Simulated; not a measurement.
# As4Te6 (charge +1): single-point calculation

- system: As4Te6, charge +1, multiplicity 2
- method: UKS RPBE-d3bj/def2-SVP

The geometry comes from this level: r2SCAN-D4/def2-SVP. Figures and captions count atoms from 1; the log counts them from 0 in places.

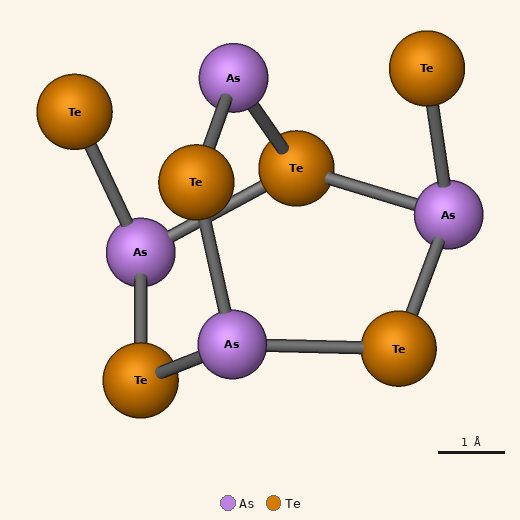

**Figure 1.** The structure as given in the input (ball-and-stick view, seen at a tilt). Bond lengths as drawn: As–Te 2.53 to 2.73 Å.

Input file
```yaml
crystal:
  periodic: [false, false, false]
  atoms:
    - {symbol: As, position_ang: [-0.935733, 2.399014, -1.356023]}
    - {symbol: As, position_ang: [-0.749449, -2.615141, -1.033923]}
    - {symbol: As, position_ang: [-1.105432, 0.111515, 2.375248]}
    - {symbol: As, position_ang: [2.093355, 0.049416, -0.440572]}
    - {symbol: Te, position_ang: [-2.069936, 2.099782, 1.001817]}
    - {symbol: Te, position_ang: [1.753493, -2.871538, -0.797636]}
    - {symbol: Te, position_ang: [1.540294, 2.867680, -1.166555]}
    - {symbol: Te, position_ang: [-1.913872, -2.101713, 1.271664]}
    - {symbol: Te, position_ang: [-0.086295, -0.127811, -1.939776]}
    - {symbol: Te, position_ang: [1.473576, 0.188807, 2.085758]}
basis:
  gaussian: {orbitals: def2-SVP, fitting: {mean_field: def2-universal-jkfit}, nuclear_model: gaussian}
total_charge: 1
magnetization: {spin_polarized: true, initial_magnetization: 1}
hamiltonian: {xc: {name: RPBE}, dispersion: d3bj}
scf: {omitted_lower_state_checks: [starts]}
output: {forces: true}
```

Run on 4 threads of Arm Neoverse V1, 23 GiB of memory available, shared host.

Launched with:
```bash
dft run in.yaml --threads 4 --pin off --events-out ev --progress --plain --max-ram 6963MiB
```

The program's output
```
Functional definition: RPBE
  name "RPBE"
  cite "Hammer, Hansen & Nørskov, Phys. Rev. B 59, 7413 (1999) doi:10.1103/PhysRevB.59.7413"
  cite "Perdew, Burke & Ernzerhof, Phys. Rev. Lett. 77, 3865 (1996) doi:10.1103/PhysRevLett.77.3865"
  parameter kappa = 0.804
  parameter beta = 0.06672455060314922
  exchange = rpbe_x(kappa = kappa, mu = beta*pi^2/3)
  correlation = pbe_c(beta = beta)
these checks for a lower state are left out or cut short: starts
2372 factors; integrals over basis functions are off by at most 2.4e-3 eV
mean field evaluation 1: about -287089.6600 eV, gradient 1.7e1 eV
mean field evaluation 2: about -287086.3900 eV, gradient 2.6e1 eV
mean field evaluation 4: about -287090.2765 eV, gradient 8.8e0 eV
mean field evaluation 8: about -287090.2735 eV, gradient 8.8e0 eV
mean field evaluation 16: about -287090.9522 eV, gradient 6.5e-5 eV
mean field -287090.95217026 eV, -10550.3978950204 hartree, gradient 4.5e-6 eV, S^2 0.754921; 0 other end points of the search recorded, 0 dependent functions left out
the calculation of the forces begins
reference -287090.95221143 eV, -10550.3978965332 hartree; 138, 137 occupied and 146, 147 virtual orbitals, 2372 factors
Total energy: -287100.08878991 eV, -10550.7336595996 hartree
Atom 0 at    -0.935733     2.399014    -1.356023 Å, force    -0.038147    -0.326348     0.165293 eV/Å
Atom 1 at    -0.749449    -2.615141    -1.033923 Å, force    -0.062928     0.340940     0.122319 eV/Å
Atom 2 at    -1.105432     0.111515     2.375248 Å, force    -0.125051    -0.016614    -0.184122 eV/Å
Atom 3 at     2.093355     0.049416    -0.440572 Å, force    -0.472283    -0.040699    -0.360030 eV/Å
Atom 4 at    -2.069936     2.099782     1.001817 Å, force     0.429565    -0.328272    -0.182588 eV/Å
Atom 5 at     1.753493    -2.871538    -0.797636 Å, force    -0.187071     0.863207     0.185017 eV/Å
Atom 6 at     1.540294     2.867680    -1.166555 Å, force    -0.123699    -0.843842     0.294805 eV/Å
Atom 7 at    -1.913872    -2.101713     1.271664 Å, force     0.404896     0.333261    -0.224885 eV/Å
Atom 8 at    -0.086295    -0.127811    -1.939776 Å, force     0.428586     0.063537     0.741138 eV/Å
Atom 9 at     1.473576     0.188807     2.085758 Å, force    -0.253869    -0.045171    -0.556947 eV/Å
Dipole moment:     0.032120     0.004261     0.046861 e Å
Checks for a lower state left out: starts
```

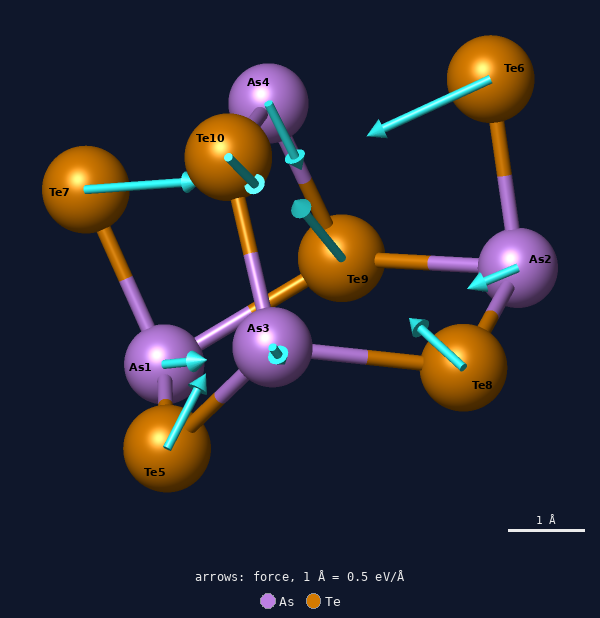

**Figure 2.** Forces on the atoms as teal arrows (ball-and-stick view, seen at a tilt; atoms are numbered from 1 in the order of the input). The largest act on Te6, Te7 (0.90 eV/Å); Te9 (0.86 eV/Å); Te10 (0.61 eV/Å); As4 (0.60 eV/Å), among others. The geometry is not a stationary point of this energy.

Results in brief

| quantity | value |
| --- | --- |
| outcome | converged |
| total energy | −287100.0888 eV |
| mean-field energy | −287090.9522 eV |
| dispersion energy | −9.1366 eV |
| ⟨S²⟩ | 0.755 |
| SCF solution under orbital rotations | stable |
| largest force (length of the vector) | 0.902 eV/Å |
| wall time | 39 s (CPU time 2.5 min) |
| peak memory | 1.2 GiB |
